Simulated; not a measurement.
# NaI (Fm-3m): Na_i (8-fold void), q = 0

How does the lattice of NaI (Fm-3m) respond to Na_i (8-fold void) at charge 0, and which states lie at the filling edge? The model is a cell of 54 host atoms with 1 Na put in.

Calculated with an electronic-structure code; plane-wave PAW DFT, PBEsol; relaxation and single points of a defect supercell.

## Step 1: Starting point

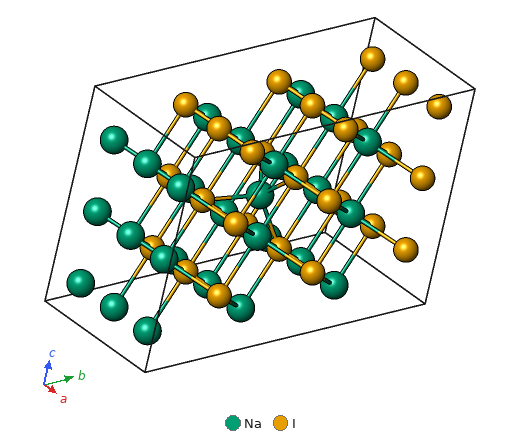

The cell as given, slightly off an axis (sodium teal, iodine orange). Bonds to atoms that aren't drawn are left out.

The cell holds 55 atoms: 28 Na and 27 I. Its edges and angles: a = 13.582 Å, b = 13.582 Å, c = 13.582 Å, α = 60.0°, β = 60.0°, γ = 60.0°. It derives from NaI (space group Fm-3m). Nearest the centre at fractional (0.750, 0.083, 0.750): Na55 at 0.00 Å, I54 at 2.77 Å, Na41 at 2.77 Å, Na5 at 2.77 Å, I24 at 2.77 Å, I40 at 2.77 Å, Na37 at 2.77 Å, I42 at 2.77 Å.

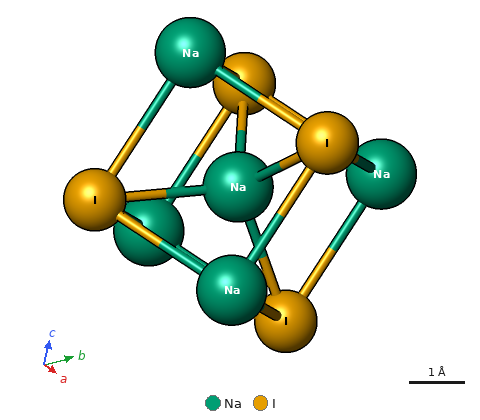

The atoms within 5 Å of the centre.

Structure file:

```xyz
55
Lattice="0.0000 9.6039 9.6039 9.6039 0.0000 9.6039 9.6039 9.6039 0.0000" Properties=species:S:1:pos:R:3 pbc="T T T"
Na    0.0000    0.0000    0.0000
I     3.2013    3.2013    3.2013
Na    3.2013    3.2013    0.0000
I     6.4026    6.4026    3.2013
Na    6.4026    6.4026    0.0000
I     9.6039    9.6039    3.2013
Na    3.2013    0.0000    3.2013
I     6.4026    3.2013    6.4026
Na    6.4026    3.2013    3.2013
I     9.6039    6.4026    6.4026
Na    9.6039    6.4026    3.2013
I    12.8052    9.6039    6.4026
Na    6.4026    0.0000    6.4026
I     9.6039    3.2013    9.6039
Na    9.6039    3.2013    6.4026
I    12.8052    6.4026    9.6039
Na   12.8052    6.4026    6.4026
I    16.0065    9.6039    9.6039
Na    0.0000    3.2013    3.2013
I     3.2013    6.4026    6.4026
Na    3.2013    6.4026    3.2013
I     6.4026    9.6039    6.4026
Na    6.4026    9.6039    3.2013
I     9.6039   12.8052    6.4026
Na    3.2013    3.2013    6.4026
I     6.4026    6.4026    9.6039
Na    6.4026    6.4026    6.4026
I     9.6039    9.6039    9.6039
Na    9.6039    9.6039    6.4026
I    12.8052   12.8052    9.6039
Na    6.4026    3.2013    9.6039
I     9.6039    6.4026   12.8052
Na    9.6039    6.4026    9.6039
I    12.8052    9.6039   12.8052
Na   12.8052    9.6039    9.6039
I    16.0065   12.8052   12.8052
Na    0.0000    6.4026    6.4026
I     3.2013    9.6039    9.6039
Na    3.2013    9.6039    6.4026
I     6.4026   12.8052    9.6039
Na    6.4026   12.8052    6.4026
I     9.6039   16.0065    9.6039
Na    3.2013    6.4026    9.6039
I     6.4026    9.6039   12.8052
Na    6.4026    9.6039    9.6039
I     9.6039   12.8052   12.8052
Na    9.6039   12.8052    9.6039
I    12.8052   16.0065   12.8052
Na    6.4026    6.4026   12.8052
I     9.6039    9.6039   16.0065
Na    9.6039    9.6039   12.8052
I    12.8052   12.8052   16.0065
Na   12.8052   12.8052   12.8052
I    16.0065   16.0065   16.0065
Na    8.0033   14.4059    8.0033
```

The host's dielectric constants go in as inputs: 3.48 for the electrons alone, 7.34 with the ions, from a response run on this crystal (DFPT, PBEsol) at that run's own cell.

The cell's shortest repeat is 13.6 Å.

Spin is on, and the cell's moment is fixed at 1 μB.

## Step 2: Relaxing the atoms, PBEsol

Random displacements of about 0.05 Å break the site symmetry at the start, so that the relaxation can reach a distorted minimum if there is one. Forces are taken at one point at (¼, ¼, ¼). The electron count is odd, so at least one spin is unpaired; this run locks the moment at 1 μB.

The input, q0_M1.relax/input.yaml:

```yaml
crystal:
  lattice:
    - [0.0, 3.20130261, 3.20130261]
    - [3.20130261, 0.0, 3.20130261]
    - [3.20130261, 3.20130261, 0.0]
  atoms:
    - { symbol: Na, position: [0.0, 0.0, 0.0] }
    - { symbol: I, position: [0.5, 0.5, 0.5] }
  supercell: [3, 3, 3]
  defects: [{ interstitial: { symbol: Na, position: [0.75, 0.083333, 0.75] } }]
basis:
  ecutwfc: 420
  xc_grid: 2
hamiltonian:
  xc: pbesol
  pseudopotentials: { kind: paw, paw: { folder: soft_1 }, xc_functional: pbe }
kpoints:
  mp_grid: { grid: [1, 1, 1], shift: [0.25, 0.25, 0.25] }
magnetization:
  spin_polarized: true
  initial_magnetization: 1
  spin_locking: { lock_magnetization: hard }
scf:
  occupations: { method: fixed }
  max_iter: 100
output:
  forces: true
  charged_corrections: { epsilon: 3.48, static_epsilon: 7.34 }
relax:
  f_tol: 0.02
  max_steps: 80
  random_displacement: { amplitude: 0.05, seed: 5500 }
checkpoint:
  write: "../q0_M1.relax.run"
  compress: false
  write_wavefunctions: true
  write_every: 100000
```

Started as:

```bash
$ dft run input.yaml --threads 4 --pin off --max-ram 15073MiB --backend cpu --events-out ev --progress --plain --runs-dir out
```

Numbers of over 12 decimals in the logs are rounded to 6 here.

Log:

```text
[... repeated set-up lines and file paths are left out, and long positions are rounded to six places ...]
Engine: dft, aarch64-unknown-linux-gnu
Pseudopotentials: kind: paw
Pseudopotential: Na, paw, valence charge 9, recommended cutoff 420 eV (normal), soft_1/Na.paw
Pseudopotential: I, paw, valence charge 17, recommended cutoff 420 eV (normal), soft_1/I.paw
Functional definition: PBEsol
  exchange = pbesol_x
  correlation = pbesol_c
Crystal: 55 atoms, lattice volume = 1771.634 Å³
Basis set: ecut = 420 eV, 34621 PW (Γ), exchange–correlation on 192×192×192 points (8 copies of the dense FFT grid, shifted against one another)
Bands: 428, of which v1, the nominal top of the filled ones, is band 356 counted from 1 (355 counted from 0)
Symmetry: 1 space group operations
k-points: 1
Non-local potential: Na, projectors of the file, l = 0: 3, l = 1: 2, l = 2: 1
Non-local potential: I, projectors of the file, l = 0: 2, l = 1: 2, l = 2: 2, l = 3: 1
PAW form: soft (Blöchl's): semilocal exchange-correlation on the pseudo side does not see the compensation charge
PAW frozen core: Na, regenerated for the run's functional, and the local potential with it (the file was generated under x = pbe(κ = 0.804, μ = 0.219515), c = pbe(β = 0.066725))
PAW frozen core: I, regenerated for the run's functional, and the local potential with it (the file was generated under x = pbe(κ = 0.804, μ = 0.219515), c = pbe(β = 0.066725))
PAW one-centre angular grid: Na, 110 points (default); XC on 64 Gauss nodes
PAW one-centre angular grid: I, 590 points (default); XC on 64 Gauss nodes
Initial density: superposition of atomic densities (chi_scale 0.1, normalization cell, long waves kept (reshape's long-wave potential 0.21 eV rms))
Starting moments: Σ|m| = 1 μB on 55 of 55 sites
Initial wavefunctions: pseudopotential atomic-orbital guess
Functional: x = pbesol(κ = 0.804, μ = 0.123457), c = pbesol(β = 0.046)
SCF iter   1: F=—  HF=-242098.079445 eV  |F-HF|=—  |Δ(HF+E_count)|=         —  Δρ=3.20e-2 (↑3.05e-2 ↓3.20e-2)  dr2=7.50e1  dr2_m=2.57e-2  M=1.000 μB ∫|m|=1.007 μB  β_m=0.30  ethr=3.10e-3  ⟨swp⟩=6.0  Hψ=2466  notcnv=0  defer=138
preconditioner: auto → Resta (q_TF=auto, 2.343 Å⁻¹)  ε∞=3.7  [insulator: Δε(μ)=0.393 eV  Ē_g=6.822 eV  n_scr=386 (ndim 8)  ℏωp=11.3 eV  f_vac=0.004  ε∞_Penn≈3.7]
spin=Collinear: Resta preconditioning applied to the charge; magnetization (m = ρ↑ − ρ↓) channel mixes plain (no charge-response kernel on spin).
SCF iter   2: F=—  HF=-242077.182798 eV  |F-HF|=—  |Δ(HF+E_count)|=    2.09e1  Δρ=1.92e-2 (↑1.81e-2 ↓1.92e-2)  dr2=3.03e1  dr2_m=1.14e-2  M=1.000 μB ∫|m|=1.012 μB  β_m=0.53  ethr=3.10e-3  ⟨swp⟩=3.0  Hψ=1351  notcnv=0  defer=138
SCF iter   3: F=—  HF=-242064.027986 eV  |F-HF|=—  |Δ(HF+E_count)|=    1.32e1  Δρ=3.67e-3 (↑3.62e-3 ↓3.67e-3)  dr2=1.32e0  dr2_m=5.80e-4  M=1.000 μB ∫|m|=1.038 μB  β_m=0.77  ethr=3.10e-3  ⟨swp⟩=4.0  Hψ=1447  notcnv=0  defer=136
SCF iter   4: F=—  HF=-242063.607221 eV  |F-HF|=—  |Δ(HF+E_count)|=   4.21e-1  Δρ=9.06e-4 (↑9.06e-4 ↓8.97e-4)  dr2=1.41e-1  dr2_m=1.04e-4  M=1.000 μB ∫|m|=1.054 μB  β_m=0.85  ethr=1.86e-4  ⟨swp⟩=4.5  Hψ=1682  notcnv=0  defer=141
SCF iter   5: F=—  HF=-242063.581009 eV  |F-HF|=—  |Δ(HF+E_count)|=   2.62e-2  Δρ=4.37e-4 (↑4.31e-4 ↓4.37e-4)  dr2=1.16e-2  dr2_m=5.16e-6  M=1.000 μB ∫|m|=1.055 μB  β_m=0.86  ethr=1.98e-5  ⟨swp⟩=5.0  Hψ=1562  notcnv=0  defer=141
SCF iter   6: F=—  HF=-242063.581872 eV  |F-HF|=—  |Δ(HF+E_count)|=   8.63e-4  Δρ=7.83e-5 (↑7.81e-5 ↓7.83e-5)  dr2=5.84e-4  dr2_m=9.21e-7  M=1.000 μB ∫|m|=1.058 μB  β_m=0.93  ethr=1.63e-6  ⟨swp⟩=2.5  Hψ=1434  notcnv=0  defer=141
SCF iter   7: F=—  HF=-242063.581070 eV  |F-HF|=—  |Δ(HF+E_count)|=   8.02e-4  Δρ=2.51e-5 (↑2.51e-5 ↓2.51e-5)  dr2=5.42e-5  dr2_m=3.61e-8  M=1.000 μB ∫|m|=1.058 μB  β_m=0.97  ethr=8.22e-8  ⟨swp⟩=2.0  Hψ=1563  notcnv=0  defer=141
SCF iter   8: F=-242063.581142 eV  HF=-242063.581140 eV  |F-HF|=1.52e-6  |Δ(HF+E_count)|=   7.01e-5  Δρ=8.84e-6 (↑8.84e-6 ↓8.59e-6)  dr2=5.11e-6  dr2_m=3.85e-9  M=1.000 μB ∫|m|=1.058 μB  ethr=1.41e-9  ⟨swp⟩=4.5  Hψ=2942  notcnv=0
SCF 1 converged in 8 iterations: F = -242063.581142 eV  dr2 = 5.11e-6
  greatest PAW one-centre occupation: 0.999 electrons in one spin orbital (limit 2), on the Na atom at site 54 (counted from 0), in its partial waves of l = 0
relax step   1: F+E_penalty+E_count = -242063.58114152 eV  Δ(F+E_penalty+E_count) = +0.000e0 eV  max|allowed force component| = 5.639e-1 eV/Å  Δτ_max = 0.0000 Å  (8 SCF iters, dr2 threshold 1.00e-5 eV, accepted)
[... the SCF cycles and remarks between the steps are left out from here to the last step ...]
relax step   2: F+E_penalty+E_count = -242064.25046472 eV  Δ(F+E_penalty+E_count) = -6.693e-1 eV  max|allowed force component| = 3.052e-1 eV/Å  Δτ_max = 0.1720 Å  (6 SCF iters, dr2 threshold 1.99e-5 eV, accepted)
relax step   3: F+E_penalty+E_count = -242064.50034749 eV  Δ(F+E_penalty+E_count) = -2.499e-1 eV  max|allowed force component| = 8.794e-2 eV/Å  Δτ_max = 0.2000 Å  (6 SCF iters, dr2 threshold 5.82e-6 eV, accepted)
relax step   4: F+E_penalty+E_count = -242064.53024326 eV  Δ(F+E_penalty+E_count) = -2.990e-2 eV  max|allowed force component| = 4.980e-3 eV/Å  Δτ_max = 0.1035 Å  (6 SCF iters, dr2 threshold 6.42e-7 eV, accepted)
iter 1 solved again at ethr=8.05e-11 eV; its pass at ethr=3.10e-3 eV (dr2=5.72e-7 eV) is discarded
SCF iter   1: F=—  HF=-242064.530243 eV  |F-HF|=—  |Δ(HF+E_count)|=         —  Δρ=2.64e-6 (↑2.64e-6 ↓2.62e-6)  dr2=5.72e-7  dr2_m=9.36e-10  M=1.000 μB ∫|m|=1.058 μB  β_m=0.30  ethr=8.05e-11  ⟨swp⟩=1.0  Hψ=2232  notcnv=0  defer=139
SCF iter   2: F=—  HF=-242064.530243 eV  |F-HF|=—  |Δ(HF+E_count)|=   1.64e-7  Δρ=2.00e-6 (↑2.00e-6 ↓1.98e-6)  dr2=3.65e-7  dr2_m=5.40e-10  M=1.000 μB ∫|m|=1.058 μB  β_m=0.65  ethr=8.04e-11  ⟨swp⟩=2.0  Hψ=907  notcnv=0  defer=139
SCF iter   3: F=-242064.530243 eV  HF=-242064.530243 eV  |F-HF|=5.27e-9  |Δ(HF+E_count)|=   2.98e-7  Δρ=3.06e-7 (↑3.06e-7 ↓3.03e-7)  dr2=1.42e-8  dr2_m=6.28e-12  M=1.000 μB ∫|m|=1.058 μB  ethr=1.41e-11  ⟨swp⟩=2.5  Hψ=2927  notcnv=0
SCF 5 converged in 3 iterations: F = -242064.530243 eV  dr2 = 1.42e-8
relax step   5: F+E_penalty+E_count = -242064.53024335 eV  Δ(F+E_penalty+E_count) = -9.954e-8 eV  max|allowed force component| = 5.057e-3 eV/Å  Δτ_max = 0.0000 Å  (3 SCF iters, accepted)
NSCF: frozen V_eff on 1 k-points
the band table was solved once a step of the walk had ended and its energy, with any forces and stress, was formed, with the checks that follow a solve (3850 applications of the Hamiltonian). They found nothing against the state; [...]
SCF converged after 3 iterations
Magnetization: 1.0000 μB (356.0000 up, 355.0000 down)
Absolute magnetization: 1.0433 μB (∫|ρ↑−ρ↓|, with the PAW one-centre terms)
Spin contamination: 0.0004 ħ² per cell (⟨S²⟩ above its minimum at these occupations)
Per-site moments (μB) at R_I (Å): [(0.00803745, 1.300573), (0.00335022, 1.315600), (0.00832637, 1.301484), [... 52 left out ...]
Free energy (F): -242064.530243 eV
Harris-Foulkes:  -242064.530243 eV  (|F-HF|=5.27e-9)
Internal energy: -242064.530243 eV  (E = F + TS)
E sigma→0 (E₀):  -242064.530243 eV
Fermi energy:    7.110732 (↑ 7.110732, ↓ 3.332173) eV
--- Per-component energies (eV) ---
  E_band       = -16522.822865
  E_kinetic    = 7498.457490
  E_local      = -99582.918364  (includes V_loc(G=0)·N_el)
  E_nonlocal   = 11013.632459
  E_hartree    = 40277.008150
  E_xc         = -3921.588819
  E_vxc        = -4324.008570  (∫ρ·V_xc dr)
  E_paw        = -134976.746776  (= ΣΔE_a)
  E_vpaw       = -11681.933713  (= ΣTr[D̂ρ^β])
  E_aug_tail   = -0.066010  (compensation charges beyond the density's cutoff)
  E_ewald      = -62384.967469
  E_core_change = 12.659095  (= ΣΔE_core)
  E_smearing   = -0.000000  (= −TS)
  E_closure    = -0.000000  (closes the sum)
  Σ components = -242064.530243   (vs F -242064.530243, Δ=0.00e0)
--- Forces (eV/Å), atoms counted from 1 ---
  atom   1  Na     0.00080583    -0.00238900     0.00028744
  atom   2  I      0.00086389    -0.00003590     0.00064080
  [... 2 atoms left out ...]
  atom   5  Na     0.00140395    -0.00234717    -0.00199026
  [... 18 atoms left out ...]
  atom  24  I     -0.00309921     0.00281904     0.00247255
  [... 11 atoms left out ...]
  atom  36  I     -0.00109600    -0.00071061    -0.00481478
  atom  37  Na    -0.00325521    -0.00490936     0.00255022
  [... 2 atoms left out ...]
  atom  40  I     -0.00142062    -0.00044988    -0.00126808
  atom  41  Na     0.00505707     0.00340646     0.00212961
  atom  42  I      0.00127682     0.00298777     0.00243737
  [... 4 atoms left out ...]
  atom  47  Na    -0.00246894     0.00130226    -0.00333171
  [... 6 atoms left out ...]
  atom  54  I      0.00120359    -0.00082268     0.00015796
  atom  55  Na    -0.00152478    -0.00149619    -0.00036431
  max |Σ_I F_I| component: 1.16e-5 eV/Å
--- Band table (eV) ---
  k-point 0 ↑: bands = ["-47.0674", "-47.0008", "-46.9989", "-46.9981", [... 420 left out ...] "11.2575", "11.2632", "11.2646", "11.3046"]
  k-point 0 ↓: bands = ["-47.0624", "-46.9967", "-46.9948", "-46.9938", [... 420 left out ...] "11.2931", "11.2963", "11.2975", "11.3412"]
--- Relaxed structure (5 steps of the walk, 5 accepted, 0 SCFs on fresh bases) ---
  F+E_penalty+E_count = -242064.53024335 eV   max|allowed force component| = 5.057e-3 eV/Å
  atoms:
    - { symbol: Na, position: [0.003369, -0.002651, 0.003526] }
    - { symbol: I, position: [0.167025, 0.165772, 0.167559] }
    [... 2 atoms left out ...]
    - { symbol: Na, position: [0.037631, -0.013299, 0.654745] }
    [... 18 atoms left out ...]
    - { symbol: I, position: [0.488861, 0.169940, 0.837767] }
    [... 11 atoms left out ...]
    - { symbol: I, position: [0.496923, 0.829469, 0.837946] }
    - { symbol: Na, position: [0.654300, -0.013525, 0.038985] }
    [... 2 atoms left out ...]
    - { symbol: I, position: [0.837079, 0.169564, 0.490441] }
    - { symbol: Na, position: [0.654622, -0.013374, 0.654143] }
    - { symbol: I, position: [0.836758, 0.169590, 0.837607] }
    [... 4 atoms left out ...]
    - { symbol: Na, position: [0.654336, 0.370594, 0.654715] }
    [... 6 atoms left out ...]
    - { symbol: I, position: [0.837272, 0.822051, 0.837369] }
    - { symbol: Na, position: [0.749379, 0.082664, 0.751173] }
```

Wall time 4.8 min (4 threads of Arm Neoverse V2, shared host); peak memory 7.3 GiB; 19 min of CPU time.

The steps of the relaxation:

```csv
step,energy less that of the first step (eV),largest force component (eV/Å)
1,0.0000,0.5639
2,-0.6693,0.3052
3,-0.9192,0.0879
4,-0.9491,0.0050
5,-0.9491,0.0051
```

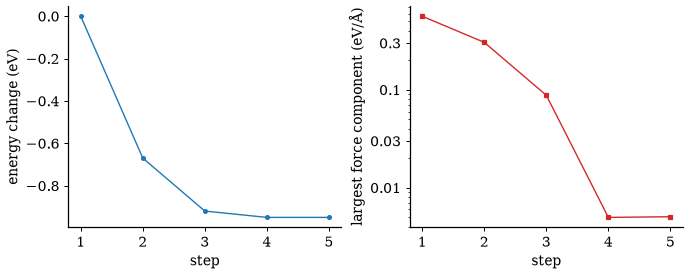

Energy and largest force along the relaxation.

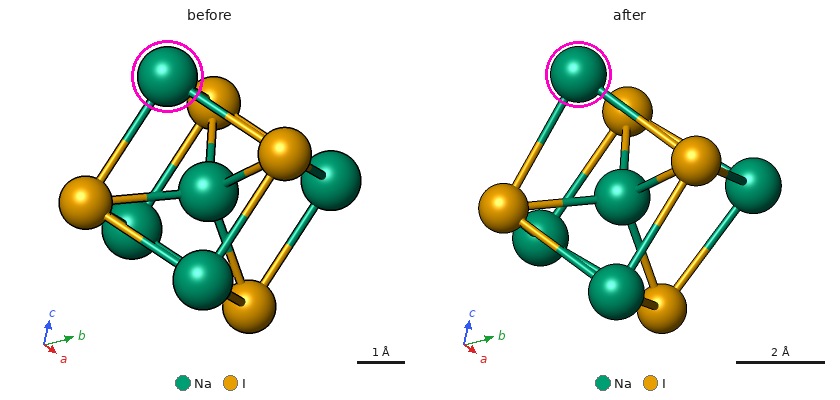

Before and after: the atoms that start within 5 Å of the centre. Na37, which moves most, is ringed if it is among them.

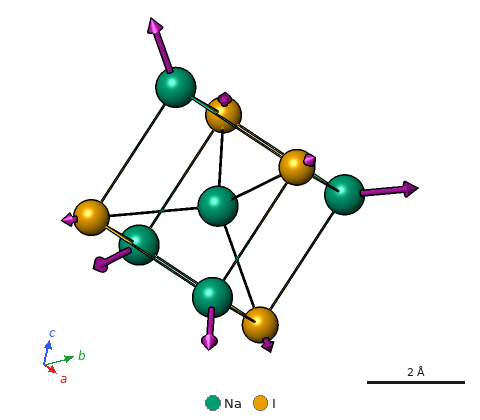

Displacements in the relaxation from the typed sites near the centre, exaggerated, the mean shift taken out; the longest in the cell stands for 0.43 Å.

The atoms that moved most (Å, from the sites as typed, ahead of the random displacement, the mean shift of all atoms taken out):

| atom | dx | dy | dz | length |
| --- | --- | --- | --- | --- |
| Na37 | 0.245 | 0.248 | -0.245 | 0.426 |
| Na41 | -0.248 | -0.244 | -0.240 | 0.423 |
| Na47 | 0.244 | -0.241 | 0.243 | 0.420 |
| Na5 | -0.242 | 0.239 | 0.238 | 0.415 |
| I24 | 0.075 | -0.072 | -0.072 | 0.126 |
| I54 | -0.069 | 0.069 | -0.067 | 0.118 |
| I42 | 0.070 | 0.066 | 0.065 | 0.116 |
| I40 | -0.063 | -0.063 | 0.068 | 0.112 |

The largest force component ends at 0.0051 eV/Å, within the tolerance of 0.02 eV/Å. The energy fell by 0.95 eV, counted from the randomly displaced start.

Neighbours of Na55 at the end:

```csv
atom,distance (Å)
I24,2.889
I54,2.890
I40,2.891
I42,2.892
Na37,3.192
Na41,3.192
Na47,3.193
Na5,3.197
```

(Part 1 of 2 ends here.)

[Logs are printed without paths, hosts, clocks, repeated set-up lines and the standing remarks that a program may print on its own settings, such as how far it seeks lower states.]

[Hosts, paths, dates, database ids (printed as entryN), source tags and the programs' standing remarks are cut or masked in the printed files.]

[A defect's name tells the site on which it was built; relaxed atoms can leave that site.]

[For some hosts the program warned that the k-mesh of the response run may be too coarse for force constants and the static dielectric constant; such warnings are not shown here.]
